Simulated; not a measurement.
# H vacancy in MgH₂: how the atoms around it move

An H vacancy in MgH₂, a crystal with space group Pbcn: charge state −1, in a supercell of 71 atoms. The atoms were relaxed with PBEsol.

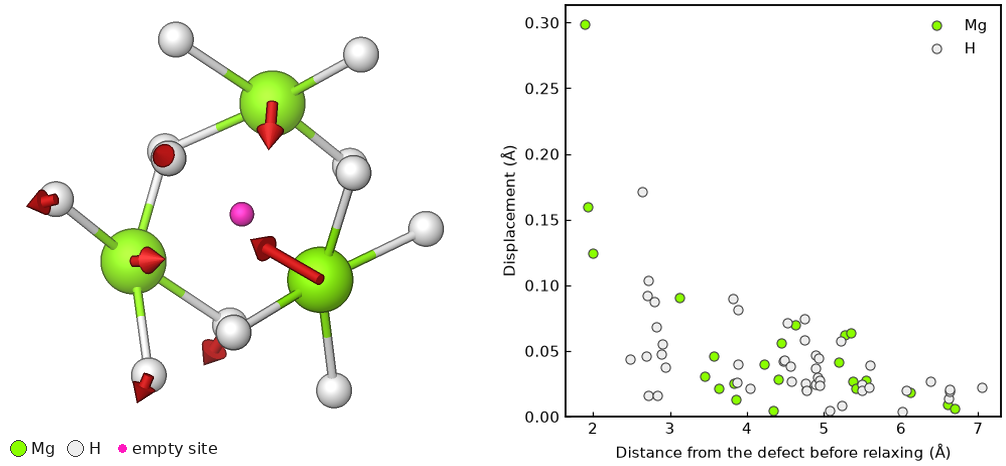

Left: the surroundings of the defect before relaxing, with arrows 5 times as long as the displacements. Right: how far each atom moves.

The nearest neighbours of the empty site are three Mg. Their distance from it shrinks from 1.94 to 1.75 Å on average. The largest displacement is 0.30 Å; beyond 3.5 Å, half the shortest distance between a defect and its periodic image, no atom moves by more than 0.10 Å.

The run (relaxation of atoms, PBEsol, Mg24H47, 71 atoms, charge -1, k-mesh 1×1×1, cutoff 420 eV) took 47 s on 2 threads of Arm Neoverse V2, shared host.
